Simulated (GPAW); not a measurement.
# Angle-resolved view of bilayer T-TiS2, part 2 of 4

Aim: the bands that angle-resolved photoemission would see on bilayer T-TiS2, and the vacuum level.

GPAW 26.7.0; DFT, PBEsol, PAW datasets of GPAW, plane waves, scalar-relativistic.

So far. Step 2 (The crystal that the slab is cut from): The DOS rests on a finite mesh, so a small value at the Fermi level is uncertain.

### 3. Relaxation

System of this step: TiS2. The cell holds 6 atoms: 4 S and 2 Ti. Its edges and angles: a = 3.412 Å, b = 3.412 Å, c = 23.543 Å, α = 90.0°, β = 90.0°, γ = 120.0°. It derives from TiS2. How the cell was made: sheets cut from a layered crystal; 2 sheets. Regions: L1, 1 atom (1 S); L2, 1 atom (1 Ti); L3, 1 atom (1 S); rest, 3 atoms (2 S and 1 Ti). Vacuum lies along c.

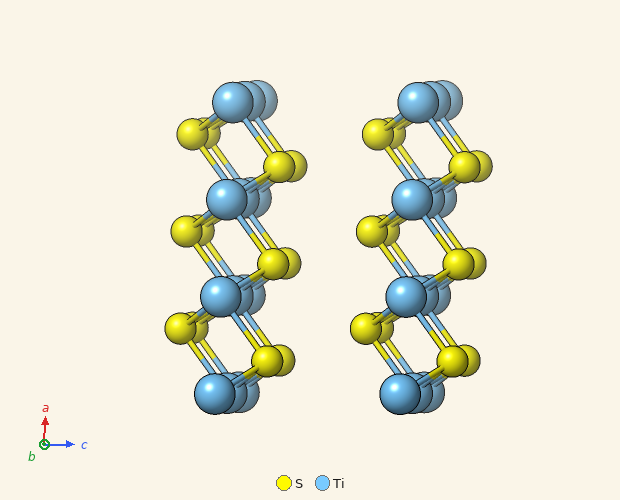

The cell of this step (sulfur yellow, titanium blue). 3×2×1 cells are drawn. Some periodic images of atoms are drawn too.

The cut or typed positions aren't at rest, and spectra shift with geometry, so the relaxation comes first.

run.py reads:

```python
import json
import numpy as np
from ase import Atoms
from ase.parallel import paropen
from gpaw import GPAW, PW, FermiDirac, Mixer, MixerDif, setup_paths
from ase.constraints import FixAtoms
from ase.optimize import BFGS

setup_paths.insert(0, '.')
atoms = Atoms(['S', 'Ti', 'S', 'S', 'Ti', 'S'],
              cell=[[3.412, 0.0, 0.0], [-1.706, 2.954879, 0.0], [0.0, 0.0, 23.5425]],
              scaled_positions=[[0.333333, 0.666667, 0.681427], [0.0, 0.0, 0.620951], [0.666667, 0.333333, 0.560476], [0.333333, 0.666667, 0.439524], [0.0, 0.0, 0.379049], [0.666667, 0.333333, 0.318573]],
              pbc=(True, True, True))
params = dict(mode=PW(420),
              xc='PBEsol',
              kpts={'size': (6, 6, 1), 'gamma': True},
              occupations=FermiDirac(0.02),
              nbands=-8,
              maxiter=200,
              txt='gs.txt',
              mixer=Mixer(0.05, 8, 80))
atoms.calc = calc = GPAW(**params)
opt = BFGS(atoms, trajectory='relax.traj', logfile='relax.log')
done = opt.run(fmax=0.03, steps=45)
atoms.get_potential_energy()
ef = calc.get_fermi_level()
nk, ns = len(calc.get_ibz_k_points()), calc.get_number_of_spins()
out = dict(free=atoms.get_potential_energy(force_consistent=True), ef=ef, nel=calc.get_number_of_electrons(), cell=atoms.cell[:], frac=atoms.get_scaled_positions(wrap=False),
           eig=[[calc.get_eigenvalues(k, s) for k in range(nk)] for s in range(ns)], forces=atoms.get_forces(apply_constraint=False), done=bool(done))
out['v'] = calc.get_electrostatic_potential().mean(axis=(0, 1))
with paropen('out.json', 'w') as f:
    json.dump(out, f, default=lambda a: a.tolist())
```

The run is started by

```console
$ gpaw-setup -f PBEsol S > setup.log
$ gpaw-setup -f PBEsol Ti > setup.log
$ OMP_NUM_THREADS=1 mpirun -n 4 gpaw python run.py > run.log
```

Numbers of over 12 decimals in the logs are rounded to 6 here.

What it wrote:

```text
__  _  _
 | _ |_)|_||  |
 |__||  | ||/\| - 26.7.0

units:  Angstrom and eV
cores:  4
OpenMP: True

Versions:

Paths:

Git-hashes:

OMP_NUM_THREADS: 1

Environment variables:
  GPAW_CPUPY:          False
  GPAW_DEBUG:          False
  GPAW_MPI_BACKEND:    cgpaw
  GPAW_MPI_OPTIONS:    None
  GPAW_NO_C_EXTENSION: False
  GPAW_NO_GPU_MPI:     False
  GPAW_TRACE:          False
  GPAW_USE_GPUS:       False

Input parameters:
  mode=PW(ecut=420.0),
  kpts=MonkhorstPack(size=(6, 6, 1), gamma=True),
  maxiter=200,
  mixer=Pulay(name='pulay', nmaxold=8, beta=0.05, weight=80, sigma=0.015, g_ss=None),
  nbands=-8,
  occupations=Occupations(name='fermi-dirac', width=0.02, fixmagmom=False),
  xc=XC(name='PBEsol')

Diagonalizing LCAO Hamiltonian
Converting LCAO to pw mode

         S

       Ti
            S

         S

       Ti
            S

Atoms  # Å, Bohr magnetons
|   | symbol |         x |        y |         z |    initial magnetic moments |
|---|--------|-----------|----------|-----------|-----------------------------|
| 0 |      S | -0.000002 | 1.969920 | 16.042495 | ( 0.0000,  0.0000,  0.0000) |
| 1 |     Ti |  0.000000 | 0.000000 | 14.618739 | ( 0.0000,  0.0000,  0.0000) |
| 2 |      S |  1.706002 | 0.984959 | 13.195006 | ( 0.0000,  0.0000,  0.0000) |
| 3 |      S | -0.000002 | 1.969920 | 10.347494 | ( 0.0000,  0.0000,  0.0000) |
| 4 |     Ti |  0.000000 | 0.000000 |  8.923761 | ( 0.0000,  0.0000,  0.0000) |
| 5 |      S |  1.706002 | 0.984959 |  7.500005 | ( 0.0000,  0.0000,  0.0000) |

Unit cell  # Å
| periodic |         x |        y |         z |   lengths |     angles |
|----------|-----------|----------|-----------|-----------|------------|
|      yes |  3.412000 | 0.000000 |  0.000000 |  3.412000 |  90.000000 |
|      yes | -1.706000 | 2.954879 |  0.000000 |  3.412000 |  90.000000 |
|      yes |  0.000000 | 0.000000 | 23.542500 | 23.542500 | 119.999997 |

Number of symmetries: 2
Symmetry operations  # r_c * U_cc + t_c -> r_c
|   | kind |            matrix            |
|---|------|------------------------------|
| 0 |  E   |  1, 0, 0,  0, 1, 0,  0, 0, 1 |
| 1 |  i   | -1, 0, 0,  0,-1, 0,  0, 0,-1 |

BZ-sampling:
  Number of BZ points: 36
  Number of IBZ points: 20

  Monkhorst-Pack size: [6, 6, 1]
  Monkhorst-Pack shift: [0.083333, 0.083333, 0.0]

K-points  # in reciprocal-cell coordinates
|     |                                coordinates |     weight |
|-----|--------------------------------------------|------------|
|   0 | (  0.00000000,   0.00000000,   0.00000000) | 0.02777778 |
|   1 | (  0.00000000,   0.16666667,   0.00000000) | 0.05555556 |
|   2 | (  0.00000000,   0.33333333,   0.00000000) | 0.05555556 |
|   3 | (  0.00000000,   0.50000000,   0.00000000) | 0.02777778 |
|   4 | (  0.16666667,  -0.33333333,   0.00000000) | 0.05555556 |
|   5 | (  0.16666667,  -0.16666667,   0.00000000) | 0.05555556 |
|   6 | (  0.16666667,   0.00000000,   0.00000000) | 0.05555556 |
|   7 | (  0.16666667,   0.16666667,   0.00000000) | 0.05555556 |
|   8 | (  0.16666667,   0.33333333,   0.00000000) | 0.05555556 |
|   9 | (  0.16666667,   0.50000000,   0.00000000) | 0.05555556 |
| ... |                                            |            |
|  19 | (  0.50000000,   0.50000000,   0.00000000) | 0.02777778 |

Plane wave coefficients: 4658
Cutoff: 420.0 eV

Spin-components: 1 (collinear spins)
Bands:           32
Projectors:      32
Spin-degeneracy: 2
Datatype:        complex128

  Storage: CPU
  Wave functions: 47_503_360 bytes (11_875_840 per core)
  Projectors: 38_596_480 bytes (9_649_120 per core)

Parallelization:
  kpt:    4
  domain: 1
  band:   1

Density:
  Valence electrons: 48.0
  Components: 1
  Grid points: [ 18  18 112]
  Charge: 0.0  # |e|

Potential:
  Grid points: [ 18  18 112]

species:
  S:
    name:    Sulfur
    Z:       16.0
    valence: 6
    core:    10
    charge:  0.0  # [|e|]
    compensation charges:
      type: gauss
      rc: 0.24  # [Å]
      lmax: 2
    cutoffs:
      filter: 1.77  # [Å]
      core: 1.66  # [Å]
    projectors
    | kind |    occ | energy [eV] | rcut [Å] |
    |------|--------|-------------|----------|
    |   3s |  2.000 |     -17.192 |    0.974 |
    |   3p |  4.000 |      -6.978 |    0.979 |
    |    s |        |      10.020 |    0.974 |
    |    p |        |      20.234 |    0.979 |
    |    d |        |       0.000 |    0.900 |

    Using partial waves for S as LCAO basis

  Ti:
    name:    Titanium
    Z:       22.0
    valence: 12
    core:    10
    charge:  0.0  # [|e|]
    compensation charges:
      type: gauss
      rc: 0.38  # [Å]
      lmax: 2
    cutoffs:
      filter: 2.23  # [Å]
      core: 1.02  # [Å]
    projectors
    | kind |    occ | energy [eV] | rcut [Å] |
    |------|--------|-------------|----------|
    |   3s |  2.000 |     -62.441 |    1.270 |
    |   4s |  2.000 |      -4.477 |    1.270 |
    |   3p |  6.000 |     -38.776 |    1.058 |
    |   4p |  0.000 |      -1.449 |    1.058 |
    |   3d |  2.000 |      -4.275 |    1.058 |
    |    d |        |      22.937 |    1.058 |

    Using partial waves for Ti as LCAO basis

Reference energy: -89756.292615  # eV

eigensolver:
  PPCG
  Converge bands: occupied
  niter=2

density mixing:
  Pulay-Mixer
  Linear mixing parameters: 0.05
  Old densities: 8
  Fourier metric: weight=80, sigma=0.015

occupation numbers:
  Fermi-Dirac:
    width: 0.0200  # eV

poisson solver:
  ecut: 3360.0  # eV

xc functional:
  name: PBEsol with 2 nearest neighbor stencil

Initialization done in: 2.860 s

convergence criteria:
- Maximum [total energy] change in last 3 cyles: 0.0005 eV / valence electron
- Maximum integral of absolute [dens]ity change: 0.0001 electrons / valence electron
- Maximum integral of absolute [eigenst]ate change: 4e-08 eV^2 / valence electron
maximum number of iterations: 200

SCF iterations
|iter     |     time |      energy | eigst |  dens |
|---------|----------|-------------|-------|-------|
|iter:   1|       0s |  -41.209459 | +0.12 |       |
|iter:   2|       1s |  -40.724634 | -1.48 | -1.05 |
|iter:   3|       2s |  -39.815597 | -0.79 | -1.12 |
|iter:   4|       4s |  -39.865618 | -1.50 | -1.36 |
|iter:   5|       5s |  -39.620138 | -1.15 | -1.33 |
|iter:   6|       6s |  -39.587809 | -1.96 | -1.63 |
|iter:   7|       7s |  -39.578915 | -2.77 | -1.67 |
|iter:   8|       8s |  -39.579365c| -3.07 | -2.36 |
|iter:   9|       9s |  -39.578790c| -4.05 | -2.54 |
|iter:  10|      10s |  -39.577864c| -4.20 | -2.57 |
|iter:  11|      11s |  -39.577775c| -4.80 | -2.88 |
|iter:  12|      13s |  -39.577783c| -4.77 | -3.26 |
[...]
|         25 |         0.226 |     0.000 |
|         26 |         0.235 |     0.000 |
|         27 |         0.235 |     0.000 |
|         28 |         0.766 |     0.000 |
[...]
|        ... |               |           |
[...]
No gap
No difference between direct/indirect transitions

Forces  # eV/Ang
|        x |        y |        z |
|----------|----------|----------|
|  0.00001 |  0.00002 | -0.21533 |  # S    0
|  0.00000 | -0.00000 | -0.02181 |  # Ti   1
| -0.00001 | -0.00002 |  0.22214 |  # S    2
|  0.00001 |  0.00002 | -0.22214 |  # S    3
| -0.00000 |  0.00000 |  0.02181 |  # Ti   4
| -0.00001 | -0.00002 |  0.21533 |  # S    5

Force computation time: 0.169  # s

         S

       Ti
            S

         S

       Ti
            S

Atoms  # Å, Bohr magnetons
|   | symbol |         x |         y |         z |    initial magnetic moments |
|---|--------|-----------|-----------|-----------|-----------------------------|
| 0 |      S | -0.000002 |  1.969921 | 16.039419 | ( 0.0000,  0.0000,  0.0000) |
| 1 |     Ti |  0.000000 | -0.000000 | 14.618427 | ( 0.0000,  0.0000,  0.0000) |
| 2 |      S |  1.706002 |  0.984958 | 13.198180 | ( 0.0000,  0.0000,  0.0000) |
| 3 |      S | -0.000002 |  1.969921 | 10.344320 | ( 0.0000,  0.0000,  0.0000) |
| 4 |     Ti | -0.000000 |  0.000000 |  8.924073 | ( 0.0000,  0.0000,  0.0000) |
| 5 |      S |  1.706002 |  0.984958 |  7.503081 | ( 0.0000,  0.0000,  0.0000) |

Unit cell  # Å
| periodic |         x |        y |         z |   lengths |     angles |
|----------|-----------|----------|-----------|-----------|------------|
|      yes |  3.412000 | 0.000000 |  0.000000 |  3.412000 |  90.000000 |
|      yes | -1.706000 | 2.954879 |  0.000000 |  3.412000 |  90.000000 |
|      yes |  0.000000 | 0.000000 | 23.542500 | 23.542500 | 119.999997 |

Initialization done in: 0.296 s

convergence criteria:
- Maximum [total energy] change in last 3 cyles: 0.0005 eV / valence electron
- Maximum integral of absolute [dens]ity change: 0.0001 electrons / valence electron
- Maximum integral of absolute [eigenst]ate change: 4e-08 eV^2 / valence electron
maximum number of iterations: 200

SCF iterations
|iter     |     time |      energy | eigst |  dens |
|---------|----------|-------------|-------|-------|
|iter:   1|      19s |  -39.583453c| -3.24 |       |
|iter:   2|      20s |  -39.581537c| -4.10 | -2.72 |
|iter:   3|      21s |  -39.580804c| -3.89 | -3.00 |
|iter:   4|      23s |  -39.580529c| -4.92 | -3.22 |
|iter:   5|      24s |  -39.580353c| -4.66 | -3.48 |
|iter:   6|      25s |  -39.580307c| -5.77 | -3.45 |
|iter:   7|      26s |  -39.580270c| -5.17 | -3.59 |
|iter:   8|      27s |  -39.580259c| -5.72 | -3.69 |
|iter:   9|      28s |  -39.580254c| -6.23 | -3.95 |
|iter:  10|      29s |  -39.580254c| -7.61c| -4.40c|

Converged in 10 steps
SCF loop duration: 10.875 s (1.087 s/step)
Energy contributions relative to reference atoms: (reference = -89756.292615)

Energy contributions:
  Kinetic:          32.465081
  Coulomb:         -38.577527
  Zero:              0.343355
  External:          0.000000
  Xc:              -33.809363
  Entropy:          -0.003601
  Spinorbit:         0.000000
  ----------------------------
  Free energy:     -39.582054
  Extrapolated:    -39.580254

dipole moment: (-0.000057, -0.000098, -0.000784)  # |e|*Ang

Fermi level: -0.213
Eigenvalues  # (at kpt = [0.000, 0.000, 0.000])
| band index |      eig [eV] | occ [0-2] |
|------------|---------------|-----------|
[...]
|        ... |               |           |
[...]
|        ... |               |           |
[...]
No gap
No difference between direct/indirect transitions

Forces  # eV/Ang
|        x |        y |        z |
|----------|----------|----------|
|  0.00001 |  0.00002 | -0.18982 |  # S    0
|  0.00000 | -0.00000 | -0.01690 |  # Ti   1
| -0.00001 | -0.00002 |  0.17846 |  # S    2
|  0.00001 |  0.00002 | -0.17846 |  # S    3
| -0.00000 |  0.00000 |  0.01690 |  # Ti   4
| -0.00001 | -0.00002 |  0.18982 |  # S    5

Force computation time: 0.142  # s

         S

       Ti
            S

         S

       Ti
            S

Atoms  # Å, Bohr magnetons
|   | symbol |         x |         y |         z |    initial magnetic moments |
|---|--------|-----------|-----------|-----------|-----------------------------|
| 0 |      S | -0.000001 |  1.969922 | 16.022184 | ( 0.0000,  0.0000,  0.0000) |
| 1 |     Ti |  0.000000 | -0.000000 | 14.616891 | ( 0.0000,  0.0000,  0.0000) |
| 2 |      S |  1.706001 |  0.984957 | 13.214401 | ( 0.0000,  0.0000,  0.0000) |
| 3 |      S | -0.000001 |  1.969922 | 10.328099 | ( 0.0000,  0.0000,  0.0000) |
| 4 |     Ti | -0.000000 |  0.000000 |  8.925609 | ( 0.0000,  0.0000,  0.0000) |
| 5 |      S |  1.706001 |  0.984957 |  7.520316 | ( 0.0000,  0.0000,  0.0000) |

Unit cell  # Å
| periodic |         x |        y |         z |   lengths |     angles |
|----------|-----------|----------|-----------|-----------|------------|
|      yes |  3.412000 | 0.000000 |  0.000000 |  3.412000 |  90.000000 |
|      yes | -1.706000 | 2.954879 |  0.000000 |  3.412000 |  90.000000 |
|      yes |  0.000000 | 0.000000 | 23.542500 | 23.542500 | 119.999997 |

Initialization done in: 0.294 s

convergence criteria:
- Maximum [total energy] change in last 3 cyles: 0.0005 eV / valence electron
- Maximum integral of absolute [dens]ity change: 0.0001 electrons / valence electron
- Maximum integral of absolute [eigenst]ate change: 4e-08 eV^2 / valence electron
maximum number of iterations: 200

SCF iterations
|iter     |     time |      energy | eigst |  dens |
|---------|----------|-------------|-------|-------|
|iter:   1|      31s |  -39.668555 | -1.81 |       |
|iter:   2|      32s |  -39.621150 | -2.74 | -2.02 |
|iter:   3|      33s |  -39.601195 | -2.48 | -2.29 |
|iter:   4|      34s |  -39.595260 | -3.72 | -2.49 |
|iter:   5|      35s |  -39.588325c| -3.21 | -2.68 |
|iter:   6|      36s |  -39.587274c| -4.17 | -2.75 |
|iter:   7|      37s |  -39.586646c| -3.89 | -2.91 |
|iter:   8|      38s |  -39.586067c| -3.94 | -2.88 |
|iter:   9|      40s |  -39.585997c| -5.41 | -3.14 |
|iter:  10|      41s |  -39.585915c| -4.83 | -3.24 |
|iter:  11|      42s |  -39.585911c| -6.11 | -3.89 |
|iter:  12|      43s |  -39.585911c| -6.64 | -3.97 |
|iter:  13|      44s |  -39.585911c| -7.56c| -4.40c|

Converged in 13 steps
SCF loop duration: 14.469 s (1.113 s/step)
Energy contributions relative to reference atoms: (reference = -89756.292615)

Energy contributions:
  Kinetic:          35.363491
  Coulomb:         -40.907954
  Zero:              0.339315
  External:          0.000000
  Xc:              -34.378764
  Entropy:          -0.003998
  Spinorbit:         0.000000
  ----------------------------
  Free energy:     -39.587910
  Extrapolated:    -39.585911

dipole moment: (-0.000031, -0.000054, -0.000430)  # |e|*Ang

Fermi level: -0.205
Eigenvalues  # (at kpt = [0.000, 0.000, 0.000])
| band index |      eig [eV] | occ [0-2] |
|------------|---------------|-----------|
[...]
|        ... |               |           |
[...]
|         23 |        -0.180 |     0.445 |
|         24 |         0.202 |     0.000 |
|         25 |         0.203 |     0.000 |
|         26 |         0.211 |     0.000 |
|         27 |         0.211 |     0.000 |
|         28 |         0.810 |     0.000 |
|         29 |         1.157 |     0.000 |
|        ... |               |           |
|         31 |         3.411 |     0.000 |

No gap
No difference between direct/indirect transitions

Forces  # eV/Ang
|        x |        y |        z |
|----------|----------|----------|
|  0.00000 |  0.00001 | -0.00053 |  # S    0
|  0.00000 | -0.00000 | -0.00173 |  # Ti   1
| -0.00000 | -0.00001 | -0.01717 |  # S    2
|  0.00000 |  0.00001 |  0.01717 |  # S    3
| -0.00000 |  0.00000 |  0.00173 |  # Ti   4
| -0.00000 | -0.00001 |  0.00053 |  # S    5

Force computation time: 0.137  # s
```

Elapsed: 50 s, on 4 MPI ranks of Intel Xeon Platinum 8488C (Sapphire Rapids), shared host.

Step by step:

```
step  energy less that of the first step (eV)  largest force (eV/Å)
   1                                   0.0000                0.2221
   2                                  -0.0025                0.1898
   3                                  -0.0081                0.0172
```

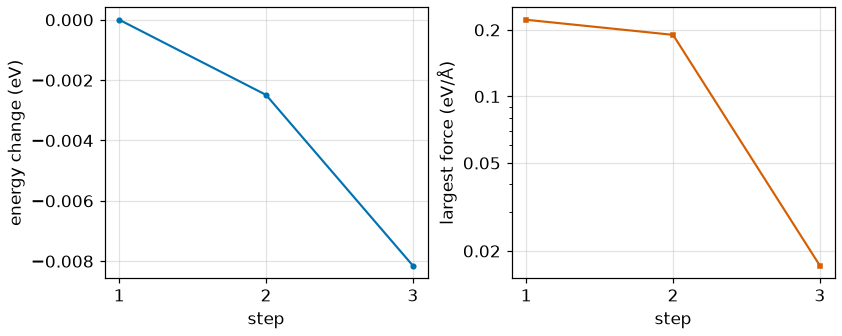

Energy and largest force along the relaxation.

The atoms that moved most (Å):

```csv
atom,dx,dy,dz,length
S6,0.000,0.000,0.020,0.020
S1,0.000,0.000,-0.020,0.020
S4,0.000,0.000,-0.019,0.019
S3,0.000,0.000,0.019,0.019
```

The relaxed structure:

```xyz
6
Lattice="3.4120 0.0000 0.0000 -1.7060 2.9549 0.0000 0.0000 0.0000 23.5425" Properties=species:S:1:pos:R:3
S     0.0000    1.9699   16.0222
Ti    0.0000    0.0000   14.6169
S     1.7060    0.9850   13.2144
S     0.0000    1.9699   10.3281
Ti    0.0000    0.0000    8.9256
S     1.7060    0.9850    7.5203
```

This step gave:

```yaml
free_energy: -39.59 eV
fermi_energy: -0.2054 eV
work_function_upper_face: 5.828 eV
work_function_lower_face: 5.828 eV
```

The relaxation ends 1.4 meV an atom lower, with a reported largest force of 0.017 eV/Å.

[end of part 2 of 4]

[Logs are printed without paths, hosts, clocks, repeated set-up lines and the standing remarks that a program may print on its own settings, such as how far it seeks lower states.]

[Hosts, paths, dates, database ids (printed as entryN), source tags and the programs' standing remarks are cut or masked in the printed files.]

[Maps of the electrostatic potential energy from the unnamed code leave out the sawtooth potential of an applied field or a dipole correction, so their vacuum need not be flat; work functions include it.]
